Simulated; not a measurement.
## Molecular dynamics of CH2FNSi (part 1 of 2)

- system: CH2FNSi
- method: RKS revPBE-d3bj/6-31G*

The geometry comes from this level: PBE0-D4/def2-TZVP. Figures and captions count atoms from 1; the log counts them from 0 in places.

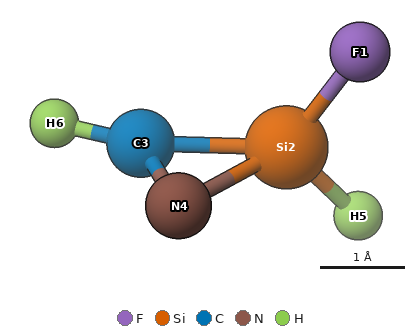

The starting structure (ball-and-stick view, seen at a tilt; atoms are numbered from 1 in the order of the input). Bond lengths as drawn: C–H 1.09 Å, C–N 1.29 Å, C–Si 1.75 Å, F–Si 1.59 Å, H–Si 1.47 Å and N–Si 1.76 Å.

## The input
```yaml
crystal:
  periodic: [false, false, false]
  atoms:
    - {symbol: F, position_ang: [1.859255, -0.343984, -0.757272]}
    - {symbol: Si, position_ang: [0.285768, -0.206877, -0.605858]}
    - {symbol: C, position_ang: [-0.466674, 0.494272, 0.814747]}
    - {symbol: N, position_ang: [-0.480569, -0.796516, 0.859993]}
    - {symbol: H, position_ang: [-0.321410, -0.404230, -1.925232]}
    - {symbol: H, position_ang: [-0.834270, 1.193336, 1.567522]}
basis:
  gaussian: {orbitals: "6-31G*"}
hamiltonian: {xc: {name: revPBE}, dispersion: d3bj}
md: {timestep: 0.5 fs, n_steps: 30, ensemble: nvt_nose_hoover, temperature: 1500, initial_velocities: maxwell_boltzmann, seed: 23}
```

Command:
```bash
dft run in.yaml --threads 2 --pin off --events-out ev --progress --plain --max-ram 4352MiB
```

## Output
```
Functional definition: revPBE
  name "revPBE"
  cite "Zhang & Yang, Phys. Rev. Lett. 80, 890 (1998) doi:10.1103/PhysRevLett.80.890"
  cite "Perdew, Burke & Ernzerhof, Phys. Rev. Lett. 77, 3865 (1996) doi:10.1103/PhysRevLett.77.3865"
  parameter kappa = 1.245
  parameter beta = 0.06672455060314922
  exchange = pbe_x(kappa = kappa, mu = beta*pi^2/3)
  correlation = pbe_c(beta = beta)
757 factors; their error is unknown
mean field evaluation 1: about -13143.0620 eV, gradient 5.6e1 eV
mean field evaluation 2: about -13107.1862 eV, gradient 1.2e2 eV
mean field evaluation 4: about -13149.4237 eV, gradient 1.6e1 eV
mean field evaluation 8: about -13149.8944 eV, gradient 7.6e-2 eV
mean field evaluation 16: about -13149.8328 eV, gradient 1.4e-5 eV
mean field -13149.83280421 eV, -483.2474422778 hartree, gradient 1.4e-5 eV, S^2 0.000000; 0 other end points of the search recorded, 0 dependent functions left out
the calculation of the forces begins
reference -13149.83284289 eV, -483.2474436995 hartree; 19, 19 occupied and 49, 49 virtual orbitals, 757 factors
md step     0: t =     0.00 fs  T =  1500.0 K  F+E_penalty+E_count = -13150.09750921 eV  E_kin = 0.775560 eV  conserved = -13149.32194922 eV  (26 SCF iters)
these checks for a lower state are left out or cut short: starts, cluster_reference, orbital_swaps, neighbouring_geometries, increment
757 factors; their error is unknown
mean field -13149.77685898 eV, -483.2453863287 hartree, gradient 8.4e-6 eV, S^2 0.000000; 0 other end points of the search recorded, 0 dependent functions left out
the calculation of the forces begins
reference -13149.77689759 eV, -483.2453877477 hartree; 19, 19 occupied and 49, 49 virtual orbitals, 757 factors
md step     1: t =     0.50 fs  T =  1393.6 K  F+E_penalty+E_count = -13150.04240550 eV  E_kin = 0.720549 eV  conserved = -13149.32185723 eV  (31 SCF iters, 3 dispersion substeps)
[... from here on the SCF iterations and repeated set-up lines of each step are left out, up to the last step ...]
md step     2: t =     1.00 fs  T =  1200.9 K  F+E_penalty+E_count = -13149.94121694 eV  E_kin = 0.620899 eV  conserved = -13149.32032093 eV  (31 SCF iters, 3 dispersion substeps)
md step     3: t =     1.50 fs  T =   973.2 K  F+E_penalty+E_count = -13149.82083179 eV  E_kin = 0.503166 eV  conserved = -13149.31767700 eV  (31 SCF iters, 3 dispersion substeps)
md step     4: t =     2.00 fs  T =   788.2 K  F+E_penalty+E_count = -13149.72304510 eV  E_kin = 0.407545 eV  conserved = -13149.31552536 eV  (31 SCF iters, 3 dispersion substeps)
md step     5: t =     2.50 fs  T =   706.2 K  F+E_penalty+E_count = -13149.68060806 eV  E_kin = 0.365122 eV  conserved = -13149.31553214 eV  (31 SCF iters, 3 dispersion substeps)
md step     6: t =     3.00 fs  T =   727.5 K  F+E_penalty+E_count = -13149.69363856 eV  E_kin = 0.376149 eV  conserved = -13149.31756628 eV  (31 SCF iters, 3 dispersion substeps)
md step     7: t =     3.50 fs  T =   796.3 K  F+E_penalty+E_count = -13149.73148526 eV  E_kin = 0.411743 eV  conserved = -13149.31986150 eV  (31 SCF iters, 3 dispersion substeps)
md step     8: t =     4.00 fs  T =   845.3 K  F+E_penalty+E_count = -13149.75785293 eV  E_kin = 0.437066 eV  conserved = -13149.32096090 eV  (31 SCF iters, 3 dispersion substeps)
md step     9: t =     4.50 fs  T =   836.3 K  F+E_penalty+E_count = -13149.75288168 eV  E_kin = 0.432420 eV  conserved = -13149.32070215 eV  (31 SCF iters, 3 dispersion substeps)
md step    10: t =     5.00 fs  T =   769.4 K  F+E_penalty+E_count = -13149.71720829 eV  E_kin = 0.397833 eV  conserved = -13149.31968825 eV  (32 SCF iters, 3 dispersion substeps)
md step    11: t =     5.50 fs  T =   668.9 K  F+E_penalty+E_count = -13149.66401077 eV  E_kin = 0.345856 eV  conserved = -13149.31854113 eV  (30 SCF iters, 3 dispersion substeps)
md step    12: t =     6.00 fs  T =   565.9 K  F+E_penalty+E_count = -13149.60971996 eV  E_kin = 0.292571 eV  conserved = -13149.31760853 eV  (32 SCF iters, 3 dispersion substeps)
md step    13: t =     6.50 fs  T =   487.1 K  F+E_penalty+E_count = -13149.56831830 eV  E_kin = 0.251847 eV  conserved = -13149.31700066 eV  (32 SCF iters, 3 dispersion substeps)
md step    14: t =     7.00 fs  T =   450.8 K  F+E_penalty+E_count = -13149.54917454 eV  E_kin = 0.233067 eV  conserved = -13149.31670792 eV  (31 SCF iters, 3 dispersion substeps)
md step    15: t =     7.50 fs  T =   465.8 K  F+E_penalty+E_count = -13149.55684484 eV  E_kin = 0.240833 eV  conserved = -13149.31668881 eV  (32 SCF iters, 3 dispersion substeps)
md step    16: t =     8.00 fs  T =   532.7 K  F+E_penalty+E_count = -13149.59154563 eV  E_kin = 0.275407 eV  conserved = -13149.31690949 eV  (27 SCF iters, 3 dispersion substeps)
md step    17: t =     8.50 fs  T =   644.3 K  F+E_penalty+E_count = -13149.64961052 eV  E_kin = 0.333140 eV  conserved = -13149.31736154 eV  (32 SCF iters, 3 dispersion substeps)
md step    18: t =     9.00 fs  T =   786.5 K  F+E_penalty+E_count = -13149.72366615 eV  E_kin = 0.406661 eV  conserved = -13149.31805262 eV  (32 SCF iters, 3 dispersion substeps)
md step    19: t =     9.50 fs  T =   937.8 K  F+E_penalty+E_count = -13149.80263644 eV  E_kin = 0.484900 eV  conserved = -13149.31898283 eV  (32 SCF iters, 3 dispersion substeps)
md step    20: t =    10.00 fs  T =  1070.4 K  F+E_penalty+E_count = -13149.87202036 eV  E_kin = 0.553428 eV  conserved = -13149.32008028 eV  (32 SCF iters, 3 dispersion substeps)
md step    21: t =    10.50 fs  T =  1152.8 K  F+E_penalty+E_count = -13149.91538499 eV  E_kin = 0.596038 eV  conserved = -13149.32110986 eV  (32 SCF iters, 3 dispersion substeps)
md step    22: t =    11.00 fs  T =  1158.2 K  F+E_penalty+E_count = -13149.91837521 eV  E_kin = 0.598832 eV  conserved = -13149.32160057 eV  (31 SCF iters, 3 dispersion substeps)
md step    23: t =    11.50 fs  T =  1078.0 K  F+E_penalty+E_count = -13149.87598058 eV  E_kin = 0.557358 eV  conserved = -13149.32097046 eV  (32 SCF iters, 3 dispersion substeps)
md step    24: t =    12.00 fs  T =   936.7 K  F+E_penalty+E_count = -13149.80070731 eV  E_kin = 0.484297 eV  conserved = -13149.31902847 eV  (31 SCF iters, 3 dispersion substeps)
md step    25: t =    12.50 fs  T =   793.6 K  F+E_penalty+E_count = -13149.72409943 eV  E_kin = 0.410344 eV  conserved = -13149.31661400 eV  (32 SCF iters, 3 dispersion substeps)
md step    26: t =    13.00 fs  T =   717.4 K  F+E_penalty+E_count = -13149.68325035 eV  E_kin = 0.370949 eV  conserved = -13149.31537901 eV  (32 SCF iters, 3 dispersion substeps)
md step    27: t =    13.50 fs  T =   742.2 K  F+E_penalty+E_count = -13149.69671610 eV  E_kin = 0.383748 eV  conserved = -13149.31626749 eV  (32 SCF iters, 3 dispersion substeps)
md step    28: t =    14.00 fs  T =   843.8 K  F+E_penalty+E_count = -13149.75116445 eV  E_kin = 0.436272 eV  conserved = -13149.31844342 eV  (32 SCF iters, 3 dispersion substeps)
md step    29: t =    14.50 fs  T =   960.5 K  F+E_penalty+E_count = -13149.81305870 eV  E_kin = 0.496632 eV  conserved = -13149.32027350 eV  (31 SCF iters, 3 dispersion substeps)
these checks for a lower state are left out or cut short: starts, cluster_reference, orbital_swaps, neighbouring_geometries, increment
757 factors; their error is unknown
mean field -13149.59208644 eV, -483.2385960629 hartree, gradient 1.5e-5 eV, S^2 0.000000; 0 other end points of the search recorded, 0 dependent functions left out
the calculation of the forces begins
reference -13149.59212521 eV, -483.2385974877 hartree; 19, 19 occupied and 49, 49 virtual orbitals, 757 factors
757 factors; their error is unknown
mean field evaluation 256: about -13149.6553 eV, gradient 9.0e-2 eV
mean field -13149.59208644 eV, -483.2385960629 hartree, gradient 3.5e-5 eV, S^2 0.000000; 1 other end points of the search recorded, 0 dependent functions left out
the calculation of the forces begins
reference -13149.59212521 eV, -483.2385974877 hartree; 19, 19 occupied and 49, 49 virtual orbitals, 757 factors
md step    30: t =    15.00 fs  T =  1036.0 K  F+E_penalty+E_count = -13149.85233277 eV  E_kin = 0.535639 eV  conserved = -13149.32087792 eV  (28 SCF iters, 3 dispersion substeps)
```

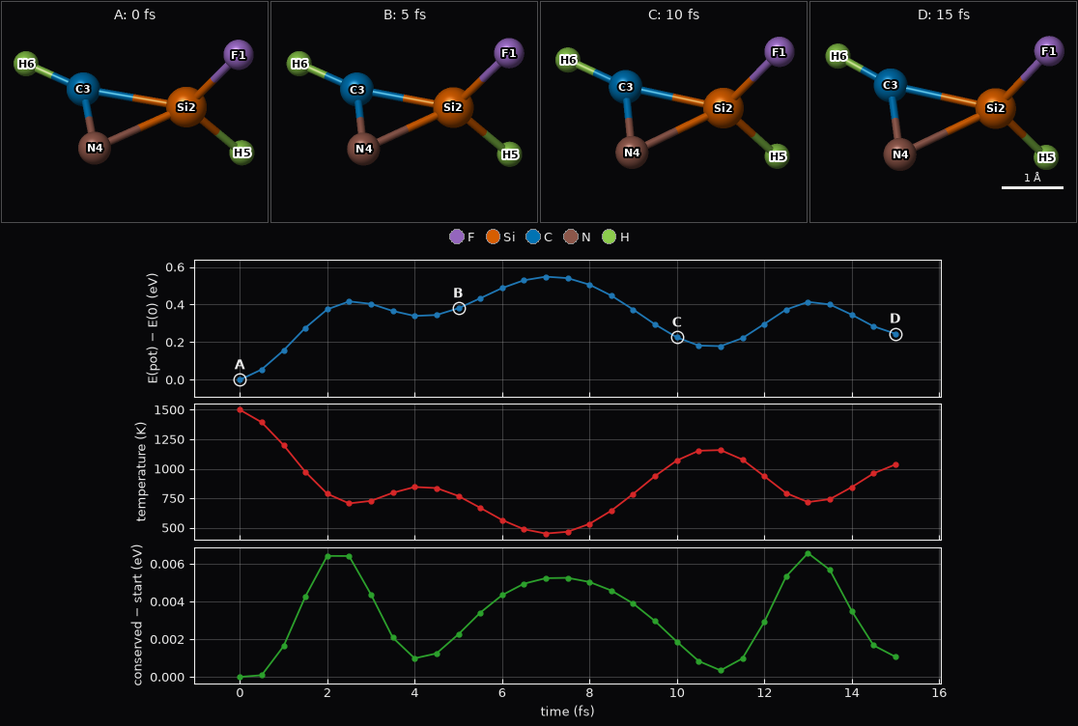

Frames of the molecular dynamics (ball-and-stick, seen at a tilt) above the curves, on which the letters mark them. The trajectory kept here has 31 frames over 15 fs. The temperature starts at 1500 K, ranges from 451 to 1500 K and averages 866 K over the second half. The potential energy ends 0.245 eV above its first value. The conserved quantity stays within 0.0066 eV. After an unweighted best fit of the last frame on the first, the root-mean-square displacement is 0.09 Å, and N4 has moved furthest (0.14 Å).

```
Total energy: -13149.85237154 eV, -483.2481613640 hartree
Atom 0 at     1.920936    -0.314694    -0.776890 Å, force    -1.035042    -0.111438    -0.078061 eV/Å
Atom 1 at     0.274300    -0.226132    -0.620268 Å, force     0.461053     0.110486     1.178182 eV/Å
Atom 2 at    -0.430502     0.553949     0.843795 Å, force    -0.009778    -4.271210    -1.259873 eV/Å
Atom 3 at    -0.568300    -0.858018     0.893492 Å, force     0.704489     4.069347    -0.290082 eV/Å
Atom 4 at    -0.437197    -0.422033    -1.898318 Å, force     0.150402    -0.001453    -0.254184 eV/Å
Atom 5 at    -0.773429     1.339100     1.500246 Å, force    -0.271124     0.204267     0.704018 eV/Å
Dipole moment:    -0.139214     0.326303    -0.199253 e Å
```

## Trajectory as extended XYZ (Å, eV, eV/Å), 31 frames, from step=0 to step=30
```
6
Properties=species:S:1:pos:R:3:forces:R:3 step=0 time_fs=0.0 energy=-13150.09751 temperature=1500.0
F     1.8593   -0.3440   -0.7573    1.3420  -0.1294  -0.1062
Si    0.2858   -0.2069   -0.6059   -0.3859   0.3231  -0.8941
C    -0.4667    0.4943    0.8147   -0.1091   1.1845   0.1195
N    -0.4806   -0.7965    0.8600   -0.4708  -1.6016   0.8565
H    -0.3214   -0.4042   -1.9252   -0.2254  -0.0620  -0.2686
H    -0.8343    1.1933    1.5675   -0.1507   0.2853   0.2930
6
Properties=species:S:1:pos:R:3:forces:R:3 step=1 time_fs=0.5 energy=-13150.04241 temperature=1393.6
F     1.8622   -0.3430   -0.7580    1.0955  -0.1128  -0.0745
Si    0.2824   -0.2062   -0.6019    0.0531   0.1978  -1.2752
C    -0.4620    0.4901    0.8107    0.1750   0.9233  -0.5207
N    -0.4825   -0.7938    0.8589   -0.5027  -2.1036   0.9323
H    -0.3230   -0.4046   -1.9219   -0.2316  -0.0641  -0.2667
H    -0.8214    1.1696    1.5342   -0.5894   1.1594   1.2048
6
Properties=species:S:1:pos:R:3:forces:R:3 step=2 time_fs=1.0 energy=-13149.94122 temperature=1200.9
F     1.8652   -0.3420   -0.7588    0.8516  -0.0964  -0.0431
Si    0.2790   -0.2056   -0.5981    0.4870   0.0584  -1.6782
C    -0.4573    0.4860    0.8065    0.4948   0.5755  -1.1985
N    -0.4845   -0.7915    0.8579   -0.5358  -2.5726   1.0050
H    -0.3252   -0.4051   -1.9193   -0.2303  -0.0637  -0.2523
H    -0.8100    1.1487    1.5037   -1.0672   2.0988   2.1672
6
Properties=species:S:1:pos:R:3:forces:R:3 step=3 time_fs=1.5 energy=-13149.82083 temperature=973.2
F     1.8684   -0.3410   -0.7596    0.6128  -0.0802  -0.0128
Si    0.2756   -0.2049   -0.5945    0.9143  -0.0976  -2.1039
C    -0.4525    0.4821    0.8020    0.7568   0.3061  -1.7265
N    -0.4867   -0.7896    0.8571   -0.5688  -2.9969   1.0729
H    -0.3279   -0.4058   -1.9172   -0.2219  -0.0607  -0.2267
H    -0.8011    1.1328    1.4785   -1.4931   2.9293   2.9971
6
Properties=species:S:1:pos:R:3:forces:R:3 step=4 time_fs=2.0 energy=-13149.72305 temperature=788.2
F     1.8716   -0.3400   -0.7604    0.3814  -0.0644   0.0158
Si    0.2724   -0.2043   -0.5910    1.3341  -0.2723  -2.5521
C    -0.4476    0.4782    0.7972    0.8396   0.3279  -1.8779
N    -0.4889   -0.7882    0.8565   -0.6004  -3.3659   1.1339
H    -0.3311   -0.4066   -1.9157   -0.2070  -0.0555  -0.1918
H    -0.7958    1.1238    1.4604   -1.7477   3.4302   3.4721
6
Properties=species:S:1:pos:R:3:forces:R:3 step=5 time_fs=2.5 energy=-13149.68061 temperature=706.2
F     1.8749   -0.3391   -0.7612    0.1595  -0.0493   0.0422
Si    0.2692   -0.2036   -0.5877    1.7447  -0.4664  -3.0196
C    -0.4424    0.4744    0.7921    0.6522   0.7897  -1.5005
N    -0.4912   -0.7874    0.8561   -0.6287  -3.6670   1.1856
H    -0.3348   -0.4075   -1.9147   -0.1863  -0.0484  -0.1499
H    -0.7947    1.1231    1.4506   -1.7414   3.4414   3.4423
6
Properties=species:S:1:pos:R:3:forces:R:3 step=6 time_fs=3.0 energy=-13149.69364 temperature=727.5
F     1.8782   -0.3381   -0.7620   -0.0514  -0.0349   0.0660
Si    0.2662   -0.2031   -0.5847    2.1425  -0.6777  -3.4981
C    -0.4372    0.4708    0.7866    0.1931   1.6703  -0.6176
N    -0.4936   -0.7872    0.8559   -0.6517  -3.8838   1.2255
H    -0.3390   -0.4086   -1.9140   -0.1611  -0.0395  -0.1039
H    -0.7978    1.1307    1.4490   -1.4713   2.9657   2.9281
6
Properties=species:S:1:pos:R:3:forces:R:3 step=7 time_fs=3.5 energy=-13149.73149 temperature=796.3
F     1.8815   -0.3372   -0.7628   -0.2504  -0.0213   0.0869
Si    0.2634   -0.2025   -0.5820    2.5212  -0.9011  -3.9735
C    -0.4319    0.4675    0.7810   -0.4482   2.7825   0.5851
N    -0.4962   -0.7877    0.8559   -0.6668  -3.9969   1.2512
H    -0.3436   -0.4097   -1.9135   -0.1326  -0.0292  -0.0564
H    -0.8043    1.1453    1.4545   -1.0232   2.1660   2.1067
```

Time and hardware: the run behind this (6 atoms in its input) took 27 s of wall time on 2 threads of Arm Neoverse V1. The host was shared, and the program was a development build.
